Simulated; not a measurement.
**Ti3Nb: energies, forces and stress near the listed structure**

How do energy, forces, pressure and gap of Ti3Nb change under further strains and shifts, distortions that keep the symmetry? Each case is one self-consistent run.

Computed with an electronic-structure code (DFT PBE, scalar-relativistic, plane waves, PAW, unless a step's input says otherwise).

## 1. The system as given

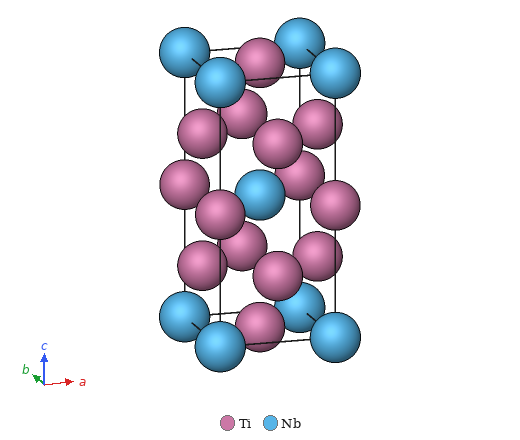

Start, viewed slightly off an axis; titanium pink, niobium blue. Atoms on the faces are drawn again on the opposite ones. The cell drawn here is the conventional one.

As a file:

```xyz
4
Lattice="-1.9776 1.9776 4.4915 1.9776 -1.9776 4.4915 1.9776 1.9776 -4.4915" Properties=species:S:1:pos:R:3 pbc="T T T"
Ti    0.0000    1.9776    2.2458
Ti    1.9776    0.0000    2.2458
Ti    0.0000    0.0000    4.4915
Nb    0.0000    0.0000    0.0000
```

The structure comes from the Materials Project (structure only).

## 2. A distortion that keeps the symmetry

The change: strain xx, yy, zz, yz, xz, xy = +4.4, +4.4, +5.9, +0.0, +0.0, +0.0 %.

Contents of input.yaml:

```yaml
crystal:
  lattice:
    - [-2.0646434511, 2.0646434511, 4.7566459534]
    - [2.0646434511, -2.0646434511, 4.7566459534]
    - [2.0646434511, 2.0646434511, -4.7566459534]
  atoms:
    - { symbol: Ti, position: [0.75, 0.25, 0.5] }
    - { symbol: Ti, position: [0.25, 0.75, 0.5] }
    - { symbol: Ti, position: [0.5, 0.5, 0.0] }
    - { symbol: Nb, position: [0.0, 0.0, 0.0] }
basis:
  ecutwfc: 420
kpoints:
  mp_grid: { grid: [16, 16, 16] }
hamiltonian:
  xc: pbe
scf:
  occupations: { method: gaussian, width: 0.1 }
output:
  forces: true
  stress: true
  eigenvalues: true
  populations: true
  write_density: true
  write_potential: true
  elf: true
  volumetric_format: npy
```

Started as:

```
$ dft run input.yaml --threads 1 --pin off --max-ram 1331MiB --backend cpu --events-out ev --progress --plain --runs-dir out
```

The log of the run:

```text
Warning: RAYON_NUM_THREADS=1 ignored (pool sized by the plan → 1); use --threads N
Engine: dft, x86_64-unknown-linux-gnu
Pseudopotentials: kind: paw
Pseudopotential: Ti, paw, valence charge 12, recommended cutoff 420 eV (normal), Ti.paw
Pseudopotential: Nb, paw, valence charge 13, recommended cutoff 420 eV (normal), Nb.paw
Functional definition: PBE
  parameter kappa = 0.804
  parameter beta = 0.06672455060314922
  exchange = pbe_x(kappa = kappa, mu = beta*pi^2/3)
  correlation = pbe_c(beta = beta)
Crystal: 4 atoms, lattice volume = 81.106 Å³
Basis set: ecut = 420 eV, 1603 PW (Γ), exchange–correlation on 80×80×80 points (8 copies of the dense FFT grid, shifted against one another)
Bands: 30, of which v1, the nominal top of the filled ones, is band 25 counted from 1 (24 counted from 0)
Symmetry: 16 space group operations
Space group: I4/mmm (ITA 139), of the structure as read, at distance tolerance 4.3e-5 Å
k-points: 349 of 4096
Non-local potential: Ti, projectors of the file, l = 0: 3, l = 1: 2, l = 2: 3, l = 3: 1
Non-local potential: Nb, projectors of the file, l = 0: 3, l = 1: 2, l = 2: 2, l = 3: 1
PAW form: soft (Blöchl's): semilocal exchange-correlation on the pseudo side does not see the compensation charge
PAW one-centre angular grid: Ti, 590 points (default); XC on 64 Gauss nodes
PAW one-centre angular grid: Nb, 590 points (default); XC on 64 Gauss nodes
Initial density: superposition of atomic densities (neutral atoms: chi_scale 0, normalization atom), corrected by the library's trained network
Initial wavefunctions: pseudopotential atomic-orbital guess
Functional: x = pbe(κ = 0.804, μ = 0.2195149727645171), c = pbe(β = 0.06672455060314922)
SCF iter   1: F=—  HF=-12050.435955 eV  |F-HF|=—  |Δ(HF+E_count)|=         —  Δρ=6.09e-3  dr2=3.28e-2  ethr=1.77e-3  ⟨swp⟩=4.1  Hψ=40317  notcnv=0
preconditioner: auto → Kerker (q_TF=auto, 2.509 Å⁻¹)  [metal: Δε(μ)=0.003 eV  Ē_g=2.317 eV  σ=0.100 eV  W_gap=0.02  n_scr=22 (ndim 8)  ℏωp=17.0 eV  f_vac=0.000  D(μ)=8.04/eV (n_scr^D=102)]
SCF iter   2: F=—  HF=-12050.431478 eV  |F-HF|=—  |Δ(HF+E_count)|=   4.48e-3  Δρ=2.71e-3  dr2=6.40e-3  ethr=6.70e-5  ⟨swp⟩=1.0  Hψ=13275  notcnv=0
SCF iter   3: F=—  HF=-12050.430773 eV  |F-HF|=—  |Δ(HF+E_count)|=   7.05e-4  Δρ=5.57e-4  dr2=1.88e-4  ethr=1.31e-5  ⟨swp⟩=2.1  Hψ=12636  notcnv=0
SCF iter   4: F=—  HF=-12050.430782 eV  |F-HF|=—  |Δ(HF+E_count)|=   8.75e-6  Δρ=1.45e-4  dr2=1.63e-5  ethr=3.83e-7  ⟨swp⟩=2.1  Hψ=12453  notcnv=0
SCF iter   5: F=—  HF=-12050.430786 eV  |F-HF|=—  |Δ(HF+E_count)|=   3.82e-6  Δρ=2.77e-5  dr2=4.72e-7  ethr=3.33e-8  ⟨swp⟩=2.1  Hψ=12455  notcnv=0
SCF iter   6: F=-12050.430786 eV  HF=-12050.430786 eV  |F-HF|=1.79e-8  |Δ(HF+E_count)|=   8.99e-8  Δρ=7.46e-6  dr2=4.04e-8  ethr=2.04e-10  ⟨swp⟩=9.3  Hψ=61792  notcnv=0
SCF 1 converged in 6 iterations: F = -12050.430786 eV  dr2 = 4.04e-8
SCF converged after 6 iterations
Free energy (F): -12050.430786 eV
Harris-Foulkes:  -12050.430786 eV  (|F-HF|=1.79e-8)
Internal energy: -12050.389679 eV  (E = F + TS)
E sigma→0 (E₀):  -12050.410233 eV
Entropy (-TS):   -0.041106 eV (-10.277 meV/atom)
Fermi energy:    12.107907 eV
--- Per-component energies (eV) ---
  E_band       = -661.699118
  E_kinetic    = 1196.592818
  E_local      = -3459.439203  (includes V_loc(G=0)·N_el)
  E_nonlocal   = 143.718742
  E_hartree    = 1323.078261
  E_xc         = -462.342159
  E_vxc        = -571.187007  (∫ρ·V_xc dr)
  E_paw        = -6214.517906  (= ΣΔE_a)
  E_vpaw       = -617.543701  (= ΣTr[D̂ρ^β])
  E_aug_tail   = 0.000368  (compensation charges beyond the density's cutoff)
  E_ewald      = -4577.480601
  E_smearing   = -0.041106  (= −TS)
  E_closure    = -0.000000  (closes the sum)
  Σ components = -12050.430786   (vs F -12050.430786, Δ=0.00e0)
--- Forces (eV/Å), atoms counted from 1 ---
  atom   1  Ti     0.00000000     0.00000000    -0.00000000
  atom   2  Ti    -0.00000000     0.00000000     0.00000000
  atom   3  Ti     0.00000000     0.00000000     0.00000000
  atom   4  Nb    -0.00000000     0.00000000     0.00000000
  max |Σ_I F_I| component: 2.60e-18 eV/Å
--- Stress (GPa, compression-positive) ---
      -13.011837       0.000000      -0.000000
        0.000000     -13.011837       0.000000
       -0.000000       0.000000     -15.138124
  P = ⅓ Tr σ = -13.7206 GPa (-137.206 kbar)
--- Band table (eV; the first three rows and the last of 349) ---
  k-point 0: bands = ["-44.8245", "-44.7453", "-44.7047", "-42.4716", "-21.1697", "-21.1697", "-21.1220", "-20.9843", "-20.9843", "-20.9670", "-20.8747", "-20.8747", "-20.8473", "-18.5053", "-18.5053", "-18.4828", "6.4174", "9.5693", "10.0765", "10.5227", "10.6863", "11.6034", "11.6034", "12.0068", "12.0068", "12.1413", "13.2632", "13.2632", "13.2642", "13.5617"]
  k-point 1: bands = ["-44.8230", "-44.7467", "-44.7047", "-42.4717", "-21.1731", "-21.1578", "-21.1176", "-20.9966", "-20.9829", "-20.9567", "-20.8866", "-20.8737", "-20.8482", "-18.5099", "-18.5054", "-18.4830", "6.5023", "9.6388", "10.1393", "10.5674", "10.7279", "11.4847", "11.6622", "11.8876", "12.0551", "12.1878", "13.0888", "13.1876", "13.2872", "13.5842"]
  k-point 2: bands = ["-44.8185", "-44.7507", "-44.7048", "-42.4719", "-21.1820", "-21.1240", "-21.1058", "-21.0162", "-20.9822", "-20.9429", "-20.9181", "-20.8708", "-20.8510", "-18.5211", "-18.5057", "-18.4836", "6.7517", "9.8337", "10.3247", "10.6949", "10.8521", "11.1846", "11.5941", "11.8240", "12.1961", "12.3071", "12.7175", "12.9769", "13.3594", "13.6615"]
  k-point 348: bands = ["-44.8201", "-44.7453", "-44.7089", "-42.4721", "-21.1878", "-21.1878", "-21.0402", "-20.9657", "-20.9605", "-20.9605", "-20.9213", "-20.8807", "-20.8807", "-18.5038", "-18.5038", "-18.4972", "8.1157", "8.2821", "9.5031", "9.9351", "10.4784", "10.4784", "11.0162", "11.5072", "12.3570", "12.5583", "14.0846", "14.0846", "14.2945", "14.2945"]
--- Löwdin populations: 4 sites ---
  site symbol       q [e]
     0     Ti     11.6880
     1     Ti     11.6880
     2     Ti     11.6516
     3     Nb     13.4598
  spilling = 0.010460 (of n_electrons = 49.000000)
```

Run time: 1.7 min. Hardware: 1 thread of an x86-64 CPU, shared host; peak memory 0.82 GiB.

Site by site:

| atom | Löwdin electrons |
| --- | --- |
| Ti1 | 11.69 |
| Ti2 | 11.69 |
| Ti3 | 11.65 |
| Nb4 | 13.46 |

The Löwdin counts miss 0.51 of the 49 electrons, which the atomic orbitals do not span, so they are no charges.

The maps below are laid out on this run's own conventional cell (a, b, c = 4.129, 4.129, 9.513 Å).

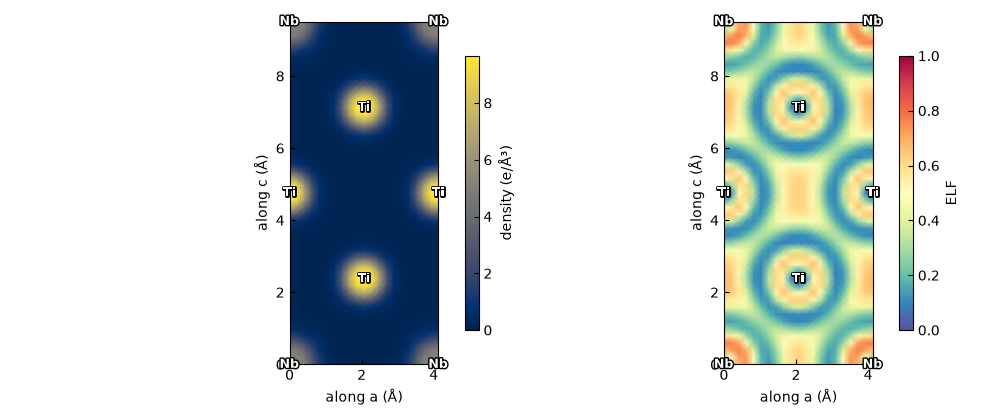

Density (left) and ELF (right) in a lattice plane of the grid's cell (edges 4.13 and 9.51 Å, at 0.000 of the third edge), which holds Ti and Nb. Only atoms in the plane are labelled. Both are smooth fields of the valence electrons: close to the nuclei they are not physical.

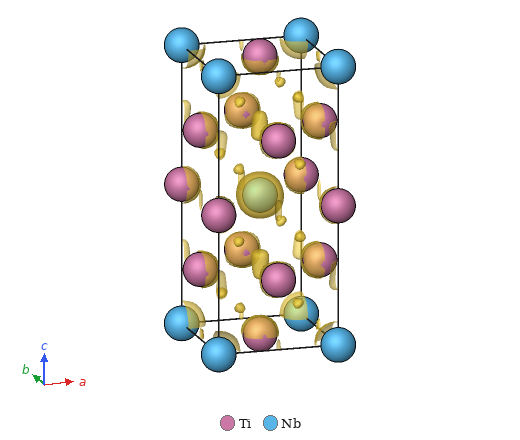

Surface of ELF = 0.62, drawn in one cell.

The highest ELF values outside the cores: 0.68 between the atoms, 2.1 Å from Ti.

## 3. A change within the space group

The change: strain xx, yy, zz, yz, xz, xy = +1.8, +1.8, +0.3, +0.0, +0.0, +0.0 %.

Contents of input.yaml:

```yaml
crystal:
  lattice:
    - [-2.0133452594, 2.0133452594, 4.5053907721]
    - [2.0133452594, -2.0133452594, 4.5053907721]
    - [2.0133452594, 2.0133452594, -4.5053907721]
  atoms:
    - { symbol: Ti, position: [0.75, 0.25, 0.5] }
    - { symbol: Ti, position: [0.25, 0.75, 0.5] }
    - { symbol: Ti, position: [0.5, 0.5, 0.0] }
    - { symbol: Nb, position: [0.0, 0.0, 0.0] }
basis:
  ecutwfc: 420
kpoints:
  mp_grid: { grid: [16, 16, 16] }
hamiltonian:
  xc: pbe
scf:
  occupations: { method: gaussian, width: 0.1 }
output:
  forces: true
  stress: true
  eigenvalues: true
```

Started as:

```
$ dft run input.yaml --threads 1 --pin off --max-ram 1331MiB --backend cpu --events-out ev --progress --plain --runs-dir out
```

The log of the run:

```text
Warning: RAYON_NUM_THREADS=1 ignored (pool sized by the plan → 1); use --threads N
Engine: dft, x86_64-unknown-linux-gnu
Pseudopotentials: kind: paw
Pseudopotential: Ti, paw, valence charge 12, recommended cutoff 420 eV (normal), Ti.paw
Pseudopotential: Nb, paw, valence charge 13, recommended cutoff 420 eV (normal), Nb.paw
Functional definition: PBE
  parameter kappa = 0.804
  parameter beta = 0.06672455060314922
  exchange = pbe_x(kappa = kappa, mu = beta*pi^2/3)
  correlation = pbe_c(beta = beta)
Crystal: 4 atoms, lattice volume = 73.051 Å³
Basis set: ecut = 420 eV, 1419 PW (Γ), exchange–correlation on 72×72×72 points (8 copies of the dense FFT grid, shifted against one another)
Bands: 30, of which v1, the nominal top of the filled ones, is band 25 counted from 1 (24 counted from 0)
Symmetry: 16 space group operations
Space group: I4/mmm (ITA 139), of the structure as read, at distance tolerance 4.2e-5 Å
k-points: 349 of 4096
Non-local potential: Ti, projectors of the file, l = 0: 3, l = 1: 2, l = 2: 3, l = 3: 1
Non-local potential: Nb, projectors of the file, l = 0: 3, l = 1: 2, l = 2: 2, l = 3: 1
PAW form: soft (Blöchl's): semilocal exchange-correlation on the pseudo side does not see the compensation charge
PAW one-centre angular grid: Ti, 590 points (default); XC on 64 Gauss nodes
PAW one-centre angular grid: Nb, 590 points (default); XC on 64 Gauss nodes
Initial density: superposition of atomic densities (neutral atoms: chi_scale 0, normalization atom), corrected by the library's trained network
Initial wavefunctions: pseudopotential atomic-orbital guess
Functional: x = pbe(κ = 0.804, μ = 0.2195149727645171), c = pbe(β = 0.06672455060314922)
SCF iter   1: F=—  HF=-12050.929340 eV  |F-HF|=—  |Δ(HF+E_count)|=         —  Δρ=5.98e-3  dr2=3.42e-2  ethr=1.77e-3  ⟨swp⟩=4.0  Hψ=40133  notcnv=0
preconditioner: auto → Kerker (q_TF=auto, 2.553 Å⁻¹)  [metal: Δε(μ)=0.001 eV  Ē_g=2.534 eV  σ=0.100 eV  W_gap=0.00  n_scr=14 (ndim 8)  ℏωp=17.9 eV  f_vac=0.000  D(μ)=6.97/eV (n_scr^D=92)]
SCF iter   2: F=—  HF=-12050.925953 eV  |F-HF|=—  |Δ(HF+E_count)|=   3.39e-3  Δρ=2.75e-3  dr2=6.64e-3  ethr=6.98e-5  ⟨swp⟩=1.0  Hψ=13263  notcnv=0  defer=1
SCF iter   3: F=—  HF=-12050.925523 eV  |F-HF|=—  |Δ(HF+E_count)|=   4.29e-4  Δρ=4.88e-4  dr2=1.05e-4  ethr=1.36e-5  ⟨swp⟩=2.0  Hψ=11829  notcnv=0  defer=1
SCF iter   4: F=—  HF=-12050.925537 eV  |F-HF|=—  |Δ(HF+E_count)|=   1.33e-5  Δρ=1.24e-4  dr2=1.09e-5  ethr=2.15e-7  ⟨swp⟩=2.0  Hψ=12758  notcnv=0  defer=1
SCF iter   5: F=—  HF=-12050.925538 eV  |F-HF|=—  |Δ(HF+E_count)|=   9.16e-7  Δρ=2.04e-5  dr2=2.35e-7  ethr=2.22e-8  ⟨swp⟩=2.0  Hψ=13075  notcnv=0  defer=1
SCF iter   6: F=-12050.925538 eV  HF=-12050.925538 eV  |F-HF|=3.02e-10  |Δ(HF+E_count)|=   4.42e-8  Δρ=4.66e-6  dr2=8.91e-9  ethr=2.04e-10  ⟨swp⟩=6.2  Hψ=38664  notcnv=0
the search or the solves at the SCF's close seem to have found levels that the self-consistency loop had missed (the run counts 1). By its estimate they hold under 1e-12 electrons; where the run keeps them, the occupations were computed again with them
SCF 1 converged in 6 iterations: F = -12050.925538 eV  dr2 = 8.91e-9
SCF converged after 6 iterations
Free energy (F): -12050.925538 eV
Harris-Foulkes:  -12050.925538 eV  (|F-HF|=3.02e-10)
Internal energy: -12050.890008 eV  (E = F + TS)
E sigma→0 (E₀):  -12050.907773 eV
Entropy (-TS):   -0.035529 eV (-8.882 meV/atom)
Fermi energy:    13.775751 eV
--- Per-component energies (eV) ---
  E_band       = -576.810704
  E_kinetic    = 1207.404058
  E_local      = -3226.106478  (includes V_loc(G=0)·N_el)
  E_nonlocal   = 144.029693
  E_hartree    = 1246.891897
  E_xc         = -466.290218
  E_vxc        = -576.534795  (∫ρ·V_xc dr)
  E_paw        = -6215.625366  (= ΣΔE_a)
  E_vpaw       = -619.386165  (= ΣTr[D̂ρ^β])
  E_aug_tail   = 0.000378  (compensation charges beyond the density's cutoff)
  E_ewald      = -4741.193973
  E_smearing   = -0.035529  (= −TS)
  E_closure    = -0.000000  (closes the sum)
  Σ components = -12050.925538   (vs F -12050.925538, Δ=0.00e0)
--- Forces (eV/Å), atoms counted from 1 ---
  atom   1  Ti     0.00000000    -0.00000000     0.00000000
  atom   2  Ti     0.00000000    -0.00000000     0.00000000
  atom   3  Ti     0.00000000     0.00000000     0.00000000
  atom   4  Nb    -0.00000000     0.00000000     0.00000000
  max |Σ_I F_I| component: 5.20e-18 eV/Å
--- Stress (GPa, compression-positive) ---
       -4.443425       0.000000      -0.000000
        0.000000      -4.443425       0.000000
        0.000000       0.000000      -4.972745
  P = ⅓ Tr σ = -4.6199 GPa (-46.199 kbar)
--- Band table (eV; the first three rows and the last of 349) ---
  k-point 0: bands = ["-42.9650", "-42.8497", "-42.8315", "-40.6077", "-19.3541", "-19.3541", "-19.3399", "-19.1594", "-19.1594", "-19.0984", "-18.9756", "-18.9756", "-18.9494", "-16.6710", "-16.6710", "-16.6434", "7.7971", "10.9096", "11.4440", "11.8831", "12.1403", "13.1117", "13.1117", "13.5976", "13.5976", "13.9095", "14.9052", "14.9052", "15.4747", "15.5769"]
  k-point 1: bands = ["-42.9627", "-42.8516", "-42.8316", "-40.6079", "-19.3626", "-19.3389", "-19.3301", "-19.1721", "-19.1565", "-19.0889", "-18.9911", "-18.9741", "-18.9505", "-16.6783", "-16.6708", "-16.6438", "7.8890", "10.9839", "11.5161", "11.9348", "12.1915", "12.9868", "13.1742", "13.4714", "13.6500", "13.9600", "14.8196", "14.9330", "15.2397", "15.5970"]
  k-point 2: bands = ["-42.9562", "-42.8571", "-42.8319", "-40.6084", "-19.3779", "-19.3108", "-19.2954", "-19.1986", "-19.1520", "-19.0712", "-19.0334", "-18.9700", "-18.9542", "-16.6962", "-16.6704", "-16.6451", "8.1579", "11.1922", "11.7292", "12.0829", "12.3436", "12.6683", "13.1570", "13.3495", "13.8028", "14.0913", "14.5770", "14.7702", "15.0170", "15.6633"]
  k-point 348: bands = ["-42.9523", "-42.8498", "-42.8434", "-40.6091", "-19.3958", "-19.3958", "-19.1959", "-19.1110", "-19.1110", "-19.0952", "-19.0759", "-18.9829", "-18.9829", "-16.6738", "-16.6677", "-16.6677", "9.6794", "9.8871", "10.7348", "11.2219", "11.7938", "11.7938", "12.5159", "13.0682", "14.1443", "14.3423", "15.9153", "15.9153", "16.1278", "16.1278"]
```

Run time: 86 s. Hardware: 1 thread of an x86-64 CPU, shared host; peak memory 0.77 GiB.

## 4. Results

```
step                                  case  energy (meV/atom)  pressure (GPa)  largest force (eV/Å)  gap on the mesh (eV)
   2  a distortion that keeps the symmetry               +0.0           -13.7                  0.00                  0.00
   3       a change within the space group             -124.4            -4.6                  0.00                  0.00
```

Energies are counted from step 2, with the smearing taken to zero. A gap of 0.00 means none on the mesh at this level.

What this shows: The distorted cells of the listed formula and level show no gap on the mesh.
